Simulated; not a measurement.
# AlFH4SSi: a short trajectory

Aim: follow AlFH4SSi for 50 steps at constant energy (1500 K) and see how far bonds stretch and how energy moves between motion and potential.

Computed with an electronic-structure code, Gaussian basis. Level: BLYP/6-31G* with D3(BJ) with three-body dispersion.

## Step 1: The geometry

The structure was relaxed beforehand with PBE0-D4 in a triple-zeta def2 set.

8 atoms, charge 0, spin multiplicity 1.

Atoms are counted from 1 here; the program's logs count them from 0.

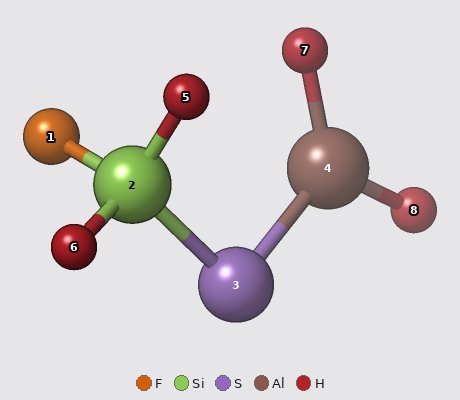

The geometry (fluorine orange, silicon green, sulfur purple, aluminium brown, hydrogen red); atoms are numbered from 1 in the order of the file.

## Step 2: Dynamics

Input file in.yaml:

```yaml
crystal:
  periodic: [false, false, false]
  atoms:
    - {symbol: F, position_ang: [-1.519143, 1.460403, 0.516909]}
    - {symbol: Si, position_ang: [0.067555, 1.368595, 0.339530]}
    - {symbol: S, position_ang: [0.802170, -0.434327, 1.171196]}
    - {symbol: Al, position_ang: [0.064160, -1.821115, -0.354115]}
    - {symbol: H, position_ang: [0.344257, 1.462489, -1.110879]}
    - {symbol: H, position_ang: [0.672265, 2.487472, 1.094350]}
    - {symbol: H, position_ang: [-0.654767, -1.226283, -1.628059]}
    - {symbol: H, position_ang: [0.315603, -3.354435, -0.084732]}
basis:
  gaussian: {orbitals: "6-31G*"}
hamiltonian: {xc: {name: BLYP}, dispersion: d3bjatm}
md: {timestep: 1 fs, n_steps: 50, ensemble: nve, temperature: 1500, initial_velocities: maxwell_boltzmann, seed: 89}
```

Command:

```console
> dft run in.yaml --threads 2 --pin off --events-out ev --progress --plain --max-ram 4352MiB
```

Output (excerpt; [...] marks lines left out):

```text
Functional definition: BLYP
  name "BLYP"
  cite "Becke, Phys. Rev. A 38, 3098 (1988) doi:10.1103/PhysRevA.38.3098"
  cite "Lee, Yang & Parr, Phys. Rev. B 37, 785 (1988) doi:10.1103/PhysRevB.37.785"
[...]
928 factors; their error is unknown
[...]
mean field -28092.68634097 eV, -1032.3871811240 hartree, gradient 6.1e-5 eV, S^2 0.000000; 0 other end points of the search recorded, 0 dependent functions left out
[...]
reference -28092.68671611 eV, -1032.3871949102 hartree; 28, 28 occupied and 52, 52 virtual orbitals, 928 factors
md step     0: t =     0.00 fs  T =  1500.0 K  F+E_penalty+E_count = -28093.11959677 eV  E_kin = 1.163340 eV  conserved = -28091.95625678 eV  (25 SCF iters)
[...]
md step    12: t =    12.00 fs  T =   845.6 K  F+E_penalty+E_count = -28092.60731203 eV  E_kin = 0.655841 eV  conserved = -28091.95147072 eV  (27 SCF iters, 3 dispersion substeps)
[...]
md step    24: t =    24.00 fs  T =   799.4 K  F+E_penalty+E_count = -28092.56580200 eV  E_kin = 0.620016 eV  conserved = -28091.94578625 eV  (28 SCF iters, 3 dispersion substeps)
[...]
md step    36: t =    36.00 fs  T =   563.6 K  F+E_penalty+E_count = -28092.37653937 eV  E_kin = 0.437124 eV  conserved = -28091.93941518 eV  (27 SCF iters, 3 dispersion substeps)
[...]
md step    48: t =    48.00 fs  T =   792.3 K  F+E_penalty+E_count = -28092.55921442 eV  E_kin = 0.614468 eV  conserved = -28091.94474647 eV  (27 SCF iters, 3 dispersion substeps)
[...]
md step    49: t =    49.00 fs  T =   903.5 K  F+E_penalty+E_count = -28092.64713401 eV  E_kin = 0.700712 eV  conserved = -28091.94642152 eV  (27 SCF iters, 3 dispersion substeps)
[...]
md step    50: t =    50.00 fs  T =  1041.9 K  F+E_penalty+E_count = -28092.75807541 eV  E_kin = 0.808078 eV  conserved = -28091.94999788 eV  (25 SCF iters, 3 dispersion substeps)
Total energy: -28092.75845694 eV, -1032.3898313370 hartree
Atom 0 at    -1.506243     1.837675     0.754979 Å, force     0.952537    -0.317191    -0.322150 eV/Å
Atom 1 at     0.022406     1.382888     0.274150 Å, force    -1.479345    -0.343287     0.138016 eV/Å
Atom 2 at     0.650064    -0.458733     1.185577 Å, force    -0.133855    -0.256969    -0.483712 eV/Å
Atom 3 at     0.258019    -2.041014    -0.448618 Å, force    -0.107717     0.444057     0.115798 eV/Å
Atom 4 at     0.048400     1.108870    -1.167796 Å, force    -0.224466     0.029848    -0.529130 eV/Å
Atom 5 at     0.883359     2.521156     0.520366 Å, force     0.596319     0.518180     0.436999 eV/Å
Atom 6 at    -0.652072    -1.819894    -1.904511 Å, force     0.790764    -0.174992     1.207394 eV/Å
Atom 7 at     1.061206    -3.287466     0.229410 Å, force    -0.394239     0.100354    -0.563215 eV/Å
Dipole moment:     0.127787    -0.178960    -0.384327 e Å
```

Run time: 74 s. Hardware: 2 threads of Arm Neoverse V1, shared host.

## Step 3: Frames and traces

One row in 4; energies are counted from the first frame:

```
time (fs)  T (K)  potential (meV)  conserved (meV)  Al4–H7 (Å)
      0.0   1500              0.0             0.00       1.579
      4.0    926            455.7            10.78       1.860
      8.0    621            692.5            10.78       1.894
     12.0    846            512.3             4.79       1.649
     16.0    451            831.4            17.80       1.381
     20.0   1197            235.4             0.46       1.616
     24.0    799            553.8            10.47       1.906
     28.0    726            610.4            10.40       1.928
     32.0   1098            315.8             3.95       1.674
     36.0    564            743.1            16.84       1.388
     40.0   1093            317.7             2.01       1.599
     44.0    843            518.8             9.31       1.868
     48.0    792            560.4            11.51       1.852
```

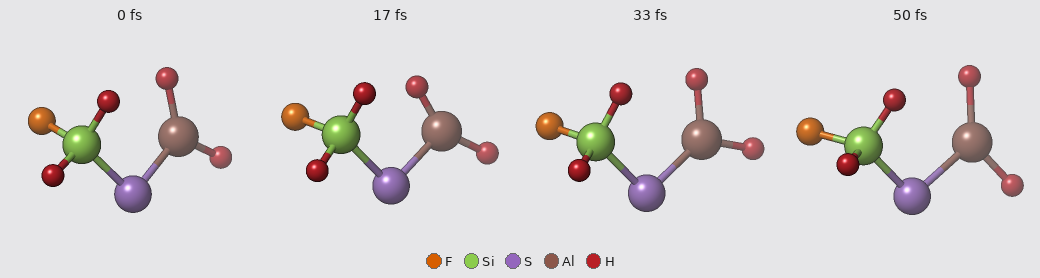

Four frames; sticks are those of the first frame.

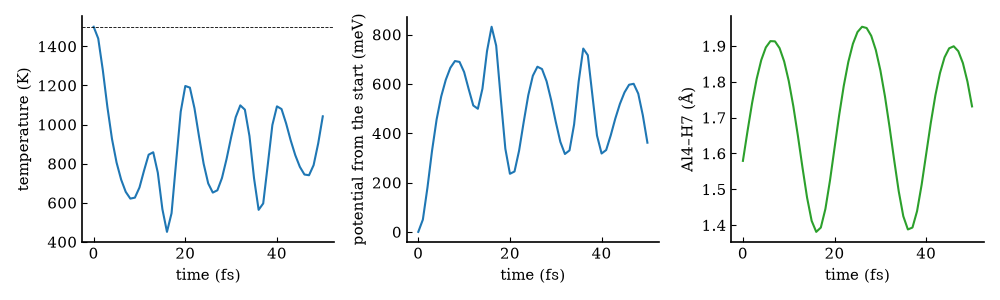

Temperature (the set value dashed), potential energy and the bond that swings most.

Positions (Å) and forces (eV/Å) at 50.0 fs:

```xyz
8

F    -1.506    1.838    0.755    0.953   -0.317   -0.322
Si    0.022    1.383    0.274   -1.479   -0.343    0.138
S     0.650   -0.459    1.186   -0.134   -0.257   -0.484
Al    0.258   -2.041   -0.449   -0.108    0.444    0.116
H     0.048    1.109   -1.168   -0.224    0.030   -0.529
H     0.883    2.521    0.520    0.596    0.518    0.437
H    -0.652   -1.820   -1.905    0.791   -0.175    1.207
H     1.061   -3.287    0.229   -0.394    0.100   -0.563
```

## Step 4: What came out

| quantity | value |
| --- | --- |
| length | 50 steps of 1.0 fs |
| temperature, first and last frame | 1500, 1042 K |
| temperature, second half | mean 857 K, from 564 to 1098 K |
| swing of the potential | 831 meV |
| largest change of the conserved energy | 17.80 meV |
| range of Al4–H7 | 1.381 to 1.953 Å |

From 1500 K at the start the temperature swings between 451 and 1500 K: with 8 atoms it has no steady value yet; starting near a minimum, about half of the kinetic energy flows into the potential. The conserved energy moves by 17.80 meV, 2.1 % of the potential's swing, so the step is short enough for this stretch. Al4–H7 swings most, by 0.57 Å; no bond breaks. A run of 50 fs gives no averages.
